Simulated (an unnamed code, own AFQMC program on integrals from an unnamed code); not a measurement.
# GaBGeH (doublet): quantum Monte Carlo beside coupled cluster at distance B1–H4 = 2.670 Å, cc-pVDZ

How near does AFQMC come to the top of the ladder for GaBGeH (doublet)?

The runs use the unnamed code, Gaussian basis, and an in-house AFQMC program on its integrals; all values are calculated; cc-pVDZ, frozen cores.

The runs, in order: PBE (unrestricted); r2SCAN (unrestricted); PBE0 (unrestricted); B3LYP (unrestricted); wB97M-V (unrestricted); B2PLYP (unrestricted); CCSD(T) on UHF; CCSDT(Q) on UHF; Phaseless AFQMC, CISD trial on UHF; Phaseless AFQMC, single-determinant trial on UHF; CCSD(T) on ROHF; CCSDT(Q) on ROHF; Phaseless AFQMC, CISD trial on ROHF; Phaseless AFQMC, single-determinant trial on ROHF.

## 1. The system

The geometry derives from a PBE0/def2-TZVP stationary point (not a proven minimum). One bond is set to the value named and the two fragments are kept rigid. No spin-orbit coupling is included. The filled d shell of Ge, Ga may be among the frozen orbitals whatever the setting's name suggests; the logs give the count.

4 atoms, charge 0, spin multiplicity 2.

Atoms are counted from 1 here; the program's logs count them from 0.

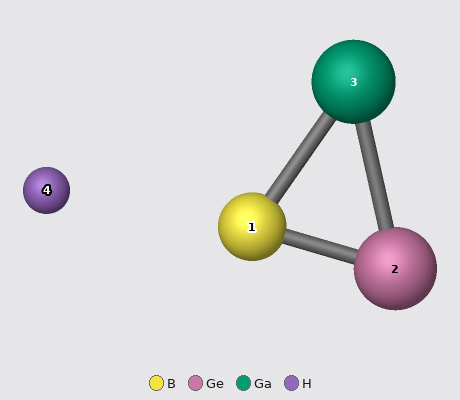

The structure; boron yellow, germanium pink, gallium teal, hydrogen purple; atoms are numbered from 1 in the order of the file.

Geometry (Å):

```xyz
4

B     0.0000    1.5182    0.3031
Ge    0.0000   -0.1714    1.1828
Ga    0.0000   -0.1148   -1.2697
H     0.0000    4.0082   -0.6608
```

## 2. PBE (unrestricted)

The input, in.yaml:

```yaml
crystal:
  periodic: [false, false, false]
  atoms:
    - {symbol: B, position_ang: [0.000000, 1.518208, 0.303069]}
    - {symbol: Ge, position_ang: [0.000000, -0.171390, 1.182824]}
    - {symbol: Ga, position_ang: [0.000000, -0.114790, -1.269749]}
    - {symbol: H, position_ang: [0.000000, 4.008158, -0.660802]}
basis:
  gaussian: {orbitals: cc-pVDZ}
magnetization: {spin_polarized: true, initial_magnetization: 1}
hamiltonian: {xc: {name: PBE}}
output: {orbitals: {seedname: orbitals}}
```

Launch:

```console
$ dft run in.yaml --threads 1 --pin off --events-out ev --progress --plain --max-ram 1843MiB
```

The log of the run:

```text
Functional definition: PBE
  name "PBE"
  cite "Perdew, Burke & Ernzerhof, Phys. Rev. Lett. 77, 3865 (1996) doi:10.1103/PhysRevLett.77.3865"
  parent pbe
  parameter kappa = 0.804
  parameter beta = 0.06672455060314922
  exchange = pbe_x(kappa = kappa, mu = beta*pi^2/3)
  correlation = pbe_c(beta = beta)
965 factors; their error is unknown
mean field evaluation 1: about -109557.2708 eV, gradient 2.9e1 eV
mean field evaluation 2: about -109512.0720 eV, gradient 6.4e1 eV
mean field evaluation 4: about -109555.4057 eV, gradient 2.3e1 eV
mean field evaluation 8: about -109563.7378 eV, gradient 7.1e-1 eV
mean field evaluation 16: about -109563.7896 eV, gradient 1.9e-2 eV
mean field evaluation 32: about -109523.7915 eV, gradient 5.4e1 eV
mean field evaluation 64: about -109563.7687 eV, gradient 3.6e-2 eV
mean field evaluation 96: about -109562.9396 eV, gradient 2.0e0 eV
mean field evaluation 128: about -109562.3127 eV, gradient 4.9e0 eV
mean field evaluation 160: about -109563.3453 eV, gradient 4.0e-1 eV
mean field -109563.78961439 eV, -4026.3950033250 hartree, gradient 2.9e-5 eV, S^2 1.272764; 13 other end points of the search recorded, 0 dependent functions left out
reference -109563.78964912 eV, -4026.3950046010 hartree; 35, 34 occupied and 38, 39 virtual orbitals, 965 factors
Total energy: -109563.78964912 eV, -4026.3950046010 hartree
```

Run time: 23 s. Hardware: 1 thread of Arm Neoverse V2, shared host.

From the report: ⟨S²⟩ of the determinant 1.273 (pure doublet: 0.75). The determinant is far from a pure spin state, so its energy mixes those of several spin states (harmless only where they are near-degenerate, as at dissociation).

## 3. r2SCAN (unrestricted)

Edit in.yaml of step 2 so:

```diff
@@ -10,3 +10,2 @@
 magnetization: {spin_polarized: true, initial_magnetization: 1}
-hamiltonian: {xc: {name: PBE}}
-output: {orbitals: {seedname: orbitals}}
+hamiltonian: {xc: {name: r2SCAN}}
```

The command is unchanged.

The log of the run (excerpt; [...] marks lines left out):

```text
Functional definition: r2SCAN
  name "r2SCAN"
  cite "Furness, Kaplan, Ning, Perdew & Sun, J. Phys. Chem. Lett. 11, 8208 (2020) doi:10.1021/acs.jpclett.0c02405"
  cite "Furness, Kaplan, Ning, Perdew & Sun, J. Phys. Chem. Lett. 11, 9248 (2020) doi:10.1021/acs.jpclett.0c03077"
  parent r2scan
[...]
965 factors; their error is unknown
[...]
mean field -109580.14470227 eV, -4026.9960417186 hartree, gradient 3.5e-5 eV, S^2 1.432799; 16 other end points of the search recorded, 0 dependent functions left out
reference -109580.14471528 eV, -4026.9960421969 hartree; 35, 34 occupied and 38, 39 virtual orbitals, 965 factors
Total energy: -109580.14471528 eV, -4026.9960421969 hartree
```

Wall time 64 s (1 thread of Arm Neoverse V2, shared host).

From the report: ⟨S²⟩ of the determinant 1.433 (pure doublet: 0.75). The determinant is far from a pure spin state, so its energy mixes those of several spin states (harmless only where they are near-degenerate, as at dissociation).

## 4. PBE0 (unrestricted)

Edit in.yaml of step 3 so:

```diff
@@ -10,2 +10,3 @@
 magnetization: {spin_polarized: true, initial_magnetization: 1}
-hamiltonian: {xc: {name: r2SCAN}}
+hamiltonian: {xc: {name: PBE0}}
+output: {orbitals: {seedname: orbitals}}
```

The command is unchanged.

The log of the run (excerpt; [...] marks lines left out):

```text
Functional definition: PBE0
  name "PBE0"
  cite "Adamo & Barone, J. Chem. Phys. 110, 6158 (1999) doi:10.1063/1.478522"
  cite "Perdew, Burke & Ernzerhof, Phys. Rev. Lett. 77, 3865 (1996) doi:10.1103/PhysRevLett.77.3865"
  parent pbe
[...]
826 factors; integrals over basis functions are off by at most 6.2e-4 eV
[...]
mean field -109566.13816383 eV, -4026.4813109250 hartree, gradient 1.9e-5 eV, S^2 1.550703; 11 other end points of the search recorded, 0 dependent functions left out
reference -109566.13819033 eV, -4026.4813118987 hartree; 35, 34 occupied and 38, 39 virtual orbitals, 826 factors
Total energy: -109566.13819033 eV, -4026.4813118987 hartree
```

Run time: 23 s. Hardware: 1 thread of Arm Neoverse V2, shared host; peak memory 0.27 GiB.

From the report: ⟨S²⟩ of the determinant 1.551 (pure doublet: 0.75). The determinant is far from a pure spin state, so its energy mixes those of several spin states (harmless only where they are near-degenerate, as at dissociation).

## 5. B3LYP (unrestricted)

Edit in.yaml of step 4 so:

```diff
@@ -10,3 +10,2 @@
 magnetization: {spin_polarized: true, initial_magnetization: 1}
-hamiltonian: {xc: {name: PBE0}}
-output: {orbitals: {seedname: orbitals}}
+hamiltonian: {xc: {name: B3LYP}}
```

The command is unchanged.

The log of the run (excerpt; [...] marks lines left out):

```text
Functional definition: B3LYP
  name "B3LYP"
  cite "Stephens, Devlin, Chabalowski & Frisch, J. Phys. Chem. 98, 11623 (1994) doi:10.1021/j100096a001"
  cite "Becke, Phys. Rev. A 38, 3098 (1988) doi:10.1103/PhysRevA.38.3098"
  cite "Lee, Yang & Parr, Phys. Rev. B 37, 785 (1988) doi:10.1103/PhysRevB.37.785"
  cite "Vosko, Wilk & Nusair, Can. J. Phys. 58, 1200 (1980) doi:10.1139/p80-159"
[...]
826 factors; integrals over basis functions are off by at most 6.2e-4 eV
[...]
mean field -109583.83554778 eV, -4027.1316777894 hartree, gradient 2.9e-5 eV, S^2 1.360010; 11 other end points of the search recorded, 0 dependent functions left out
reference -109583.83577600 eV, -4027.1316861762 hartree; 35, 34 occupied and 38, 39 virtual orbitals, 826 factors
Total energy: -109583.83577600 eV, -4027.1316861762 hartree
```

Wall time 21 s (1 thread of Arm Neoverse V2, shared host); peak memory 0.27 GiB.

From the report: ⟨S²⟩ of the determinant 1.360 (pure doublet: 0.75). The determinant is far from a pure spin state, so its energy mixes those of several spin states (harmless only where they are near-degenerate, as at dissociation).

## 6. wB97M-V (unrestricted)

Edit in.yaml of step 5 so:

```diff
@@ -10,2 +10,3 @@
 magnetization: {spin_polarized: true, initial_magnetization: 1}
-hamiltonian: {xc: {name: B3LYP}}
+hamiltonian: {xc: {name: wB97M-V}}
+output: {orbitals: {seedname: orbitals}}
```

The command is unchanged.

The log of the run (excerpt; [...] marks lines left out):

```text
Functional definition: wB97M-V
  name "wB97M-V"
  cite "Mardirossian & Head-Gordon, J. Chem. Phys. 144, 214110 (2016) doi:10.1063/1.4952647"
  cite "Becke, J. Chem. Phys. 107, 8554 (1997) doi:10.1063/1.475007"
  cite "Vydrov & Van Voorhis, J. Chem. Phys. 133, 244103 (2010) doi:10.1063/1.3521275"
  # Of w^i u^j: cxij and so on, Table III.
[...]
  gx(w, u) = 1 - cx + cx01*u + cx10*w
  gss(w, u) = css00 + css04*u^4 + css10*w + css20*w^2 + css43*w^4*u^3
  gos(w, u) = cos00 + cos10*w + (cos20 + cos21*u)*w^2 + (cos60 + cos61*u)*w^6
[...]
      + integral(e_c_pw_mod_opposite_spin*gos(b97_w_opposite, b97_u_opposite)) + vv10(b, c)
826 factors; integrals over basis functions are off by at most 6.2e-4 eV
225 factors; integrals over basis functions are off by at most 1.9e-5 eV
[...]
mean field -109574.60292118 eV, -4026.7923850199 hartree, gradient 1.8e-5 eV, S^2 1.533225; 10 other end points of the search recorded, 0 dependent functions left out
reference -109574.60295836 eV, -4026.7923863861 hartree; 35, 34 occupied and 38, 39 virtual orbitals, 826 factors
Total energy: -109574.60295836 eV, -4026.7923863861 hartree
```

Run time: 75 s. Hardware: 1 thread of Arm Neoverse V2, shared host; peak memory 0.43 GiB.

From the report: ⟨S²⟩ of the determinant 1.533 (pure doublet: 0.75). The determinant is far from a pure spin state, so its energy mixes those of several spin states (harmless only where they are near-degenerate, as at dissociation).

## 7. B2PLYP (unrestricted)

Edit in.yaml of step 6 so:

```diff
@@ -10,3 +10,3 @@
 magnetization: {spin_polarized: true, initial_magnetization: 1}
-hamiltonian: {xc: {name: wB97M-V}}
-output: {orbitals: {seedname: orbitals}}
+hamiltonian: {xc: {name: B2PLYP}}
+correlation: {electrons: outside_noble_gas}
```

Same command.

The log of the run (excerpt; [...] marks lines left out):

```text
Functional definition: B2PLYP
  name "B2PLYP"
  cite "Grimme, J. Chem. Phys. 124, 034108 (2006) doi:10.1063/1.2148954"
  cite "Becke, Phys. Rev. A 38, 3098 (1988) doi:10.1103/PhysRevA.38.3098"
  cite "Lee, Yang & Parr, Phys. Rev. B 37, 785 (1988) doi:10.1103/PhysRevB.37.785"
[...]
826 factors; integrals over basis functions are off by at most 6.2e-4 eV
[...]
mean field -109555.62990086 eV, -4026.0951393836 hartree, gradient 5.2e-6 eV, S^2 1.620182; 12 other end points of the search recorded, 0 dependent functions left out
29 core orbitals not correlated: weight in the atoms' cores, before any rotation towards them, 0.998 or more for the frozen orbitals, at most 0.003 for the correlated occupied ones
reference -109555.63004630 eV, -4026.0951447282 hartree; 6, 5 occupied and 38, 39 virtual orbitals, 826 factors
second order -7.11812520 eV of doubles, -0.00000000 eV of singles
Total energy: -109557.55194010 eV, -4026.1657730228 hartree
```

It took 26 s on 1 thread of Arm Neoverse V2, shared host; peak memory 0.27 GiB.

From the report: ⟨S²⟩ of the determinant 1.620 (pure doublet: 0.75). The determinant is far from a pure spin state, so its energy mixes those of several spin states (harmless only where they are near-degenerate, as at dissociation).

## 8. CCSD(T) on UHF

Edit in.yaml of step 7 so:

```diff
@@ -10,3 +10,2 @@
 magnetization: {spin_polarized: true, initial_magnetization: 1}
-hamiltonian: {xc: {name: B2PLYP}}
-correlation: {electrons: outside_noble_gas}
+correlation: {method: ccsd_t, electrons: outside_noble_gas, hamiltonian_folder: ham}
```

The command is unchanged.

The log of the run (excerpt; [...] marks lines left out):

```text
Functional definition: HF
  name "HF"
  cite "Fock, Z. Phys. 61, 126 (1930) doi:10.1007/BF01340294"
  parent pbe
[...]
826 factors; integrals over basis functions are off by at most 6.2e-4 eV
[...]
mean field -109488.24424491 eV, -4023.6187622031 hartree, gradient 3.5e-6 eV, S^2 1.859132; 28 other end points of the search recorded, 0 dependent functions left out
determinant -109488.24424491 eV, -4023.6187622031 hartree, with singles and doubles -109494.10328570 eV, -4023.8340779805 hartree
determinant -109488.20694530 eV, -4023.6173914676 hartree, with singles and doubles -109493.53328896 eV, -4023.8131309867 hartree
determinant -109488.19552197 eV, -4023.6169716680 hartree, with singles and doubles -109494.09367243 eV, -4023.8337246993 hartree
determinant -109487.87547489 eV, -4023.6052101546 hartree, with singles and doubles -109493.73003927 eV, -4023.8203614273 hartree
[...]
determinant -109488.19552197 eV, -4023.6169716680 hartree, with singles and doubles -109494.14718067 eV, -4023.8356910912 hartree
determinant -109487.87547489 eV, -4023.6052101546 hartree, with singles and doubles -109493.76907529 eV, -4023.8217959747 hartree
determinant -109486.80788785 eV, -4023.5659770545 hartree, with singles and doubles -109494.07715504 eV, -4023.8331176965 hartree
[...]
29 core orbitals not correlated: weight in the atoms' cores, before any rotation towards them, 0.999 or more for the frozen orbitals, at most 0.001 for the correlated occupied ones
reference -109488.19552197 eV, -4023.6169716680 hartree; 6, 5 occupied and 38, 39 virtual orbitals, 826 factors
second order -4.98556496 eV of doubles, -0.00000000 eV of singles
cycle   1  -5.95166141 eV  change   -2.7e-6 eV  update   4.3e-6
perturbative correction -0.47137092 eV, -0.0173225620 hartree
WARN: the results are in doubt because among natural orbitals full CI differs from the method by -0.116 eV
Total energy: -109494.61855431 eV, -4023.8530137528 hartree
In doubt: among natural orbitals full CI differs from the method by -0.116 eV
```

Wall time 1.8 min (1 thread of Arm Neoverse V2, shared host); peak memory 0.29 GiB.

From the report: ⟨S²⟩ of the determinant 1.869 (pure doublet: 0.75); correlation -6.4230 eV; T1 0.067; largest double amplitude 0.12. The determinant is far from a pure spin state, so its energy mixes those of several spin states (harmless only where they are near-degenerate, as at dissociation). Mind the lines of doubt at the end of the log.

This run also writes the integrals to the folder ham.

## 9. CCSDT(Q) on UHF

Edit in.yaml of step 8 so:

```diff
@@ -10,2 +10,2 @@
 magnetization: {spin_polarized: true, initial_magnetization: 1}
-correlation: {method: ccsd_t, electrons: outside_noble_gas, hamiltonian_folder: ham}
+correlation: {method: ccsdt_q, electrons: outside_noble_gas}
```

Same command.

The log of the run (excerpt; [...] marks lines left out):

```text
Functional definition: HF
  name "HF"
  cite "Fock, Z. Phys. 61, 126 (1930) doi:10.1007/BF01340294"
  parent pbe
[...]
1448 factors; integrals over basis functions are off by at most 1.6e-7 eV
[...]
mean field -109488.24437716 eV, -4023.6187670631 hartree, gradient 2.7e-6 eV, S^2 1.859136; 28 other end points of the search recorded, 0 dependent functions left out
determinant -109488.24437716 eV, -4023.6187670631 hartree, with singles and doubles -109494.10342482 eV, -4023.8340830932 hartree
determinant -109488.20708614 eV, -4023.6173966434 hartree, with singles and doubles -109493.53343251 eV, -4023.8131362621 hartree
determinant -109488.19565519 eV, -4023.6169765638 hartree, with singles and doubles -109494.09381241 eV, -4023.8337298436 hartree
determinant -109487.87562380 eV, -4023.6052156270 hartree, with singles and doubles -109493.73018466 eV, -4023.8203667704 hartree
[...]
determinant -109488.19565519 eV, -4023.6169765638 hartree, with singles and doubles -109494.14731920 eV, -4023.8356961820 hartree
determinant -109487.87562380 eV, -4023.6052156270 hartree, with singles and doubles -109493.76922025 eV, -4023.8218013019 hartree
determinant -109486.80802327 eV, -4023.5659820312 hartree, with singles and doubles -109494.07730346 eV, -4023.8331231508 hartree
[...]
29 core orbitals not correlated: weight in the atoms' cores, before any rotation towards them, 0.999 or more for the frozen orbitals, at most 0.001 for the correlated occupied ones
reference -109488.19565519 eV, -4023.6169765638 hartree; 6, 5 occupied and 38, 39 virtual orbitals, 1448 factors
second order -4.98557747 eV of doubles, -0.00000000 eV of singles
cycle   1  -5.36367251 eV  change   -3.8e-1 eV  update   1.4e-1
[...]
cycle  53  -6.57831811 eV  change   -2.3e-7 eV  update   1.6e-7
perturbative correction -0.09454598 eV, -0.0034745006 hartree
Total energy: -109494.86851928 eV, -4023.8621997960 hartree
```

Wall time 3.6 min (1 thread of Arm Neoverse V2, shared host); peak memory 0.52 GiB.

From the report: ⟨S²⟩ of the determinant 1.869 (pure doublet: 0.75); correlation -6.6729 eV; T1 0.092; largest double amplitude 0.34. The determinant is far from a pure spin state, so its energy mixes those of several spin states (harmless only where they are near-degenerate, as at dissociation).

## 10. Phaseless AFQMC, CISD trial on UHF

It reads the integrals that the CCSD(T) run on this determinant wrote.

Launch:

```console
$ afqmc ham --method phaseless --trial cisd --walkers 60 --populations 1 --least-time 40 --time-step 0.005 --steps-per-block 50 --equilibration-blocks 40 --max-blocks 300 --target-error 0.0008 --factor-cut 1e-05 --start spin_pure --seed 163 --release-times 0.24,0.51,0.99,1.62,2.4 --release-step 0.03 --release-every 4 --taylor-order 6
```

The log of the run:

```text
orbitals 44  electrons 6 5  factors 366 of 826
reference energy -4023.61697167 Eh
CCSD correlation -0.21871932 Eh in 24 cycles, weight of the determinant in the CISD state 0.7324
energy of the start -4023.789752 Eh
 block  time / (1/Eh)  mean weight  energy / Eh
     1     0.250  1.0002  -4023.802807
     2     0.500  0.9995  -4023.815691
     3     0.750  1.0013  -4023.823355
     4     1.000  1.0007  -4023.832714
     5     1.250  1.0002  -4023.837250
     6     1.500  1.0004  -4023.839378
     7     1.750  0.9995  -4023.840878
     8     2.000  0.9995  -4023.842371
     9     2.250  1.0002  -4023.847045
    10     2.500  0.9985  -4023.857259
    17     4.250  1.0009  -4023.854585
    25     6.250  1.0009  -4023.857642
    33     8.250  0.9990  -4023.847318
    41    10.250  0.9995  -4023.858297
    49    12.250  0.9995  -4023.868046
    57    14.250  0.9999  -4023.868658
    65    16.250  1.0026  -4023.861986
    73    18.250  1.0002  -4023.862782
    81    20.250  0.9992  -4023.873268
    89    22.250  1.0006  -4023.849380
    97    24.250  0.9989  -4023.858679
   105    26.250  1.0007  -4023.859788
   113    28.250  1.0006  -4023.861510
   121    30.250  1.0002  -4023.845848
   129    32.250  1.0000  -4023.859953
   137    34.250  1.0015  -4023.865248
   145    36.250  0.9971  -4023.867723
   153    38.250  0.9992  -4023.868896
   161    40.250  0.9995  -4023.857225
   169    42.250  1.0006  -4023.857574
   177    44.250  1.0017  -4023.847399
   185    46.250  0.9996  -4023.843511
   193    48.250  0.9989  -4023.848383
   201    50.250  1.0031  -4023.862072
   209    52.250  1.0018  -4023.885733
   217    54.250  0.9994  -4023.859686
   225    56.250  0.9995  -4023.860968
   233    58.250  0.9995  -4023.859622
   241    60.250  0.9944  -4023.851360
   249    62.250  0.9999  -4023.865308
   257    64.250  0.9995  -4023.863873
   265    66.250  0.9998  -4023.860967
   273    68.250  1.0016  -4023.854858
   281    70.250  1.0006  -4023.865766
   289    72.250  1.0011  -4023.855666
   297    74.250  0.9994  -4023.842770
   305    76.250  0.9973  -4023.870367
   313    78.250  0.9977  -4023.854407
   321    80.250  0.9990  -4023.856825
   329    82.250  1.0011  -4023.849241
   337    84.250  0.9973  -4023.875613
blocks merged  error / Eh  count
     1  0.000559  300
     2  0.000733  150
     4  0.000945  75
     8  0.001179  37
    16  0.001495  18
    32  0.001415  9
released: time / (1/Eh)  energy / Eh  error  mean overlap
  0.24  -4023.861610  0.001631  0.9956
  0.51  -4023.861200  0.001513  0.9969
  0.99  -4023.861234  0.001238  0.9976
  1.62  -4023.860886  0.001311  0.9975
  2.40  -4023.862394  0.001694  1.0004
energy -4023.860899 +/- 0.001495 Eh
```

Energy -109494.8331 ± 0.0407 eV. The run doesn't count as converged. Caveats: constraint bias not in the error; error not settled; error above the target; large difference.

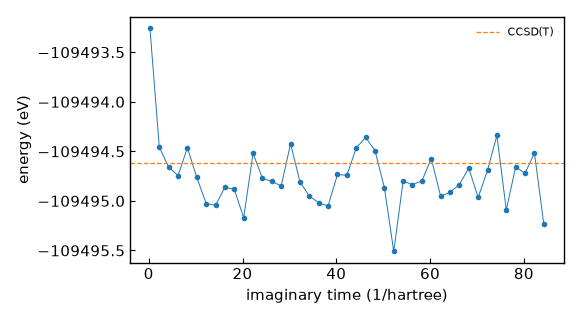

Block energies along the walk.

(Continued in part 2 of 2.)
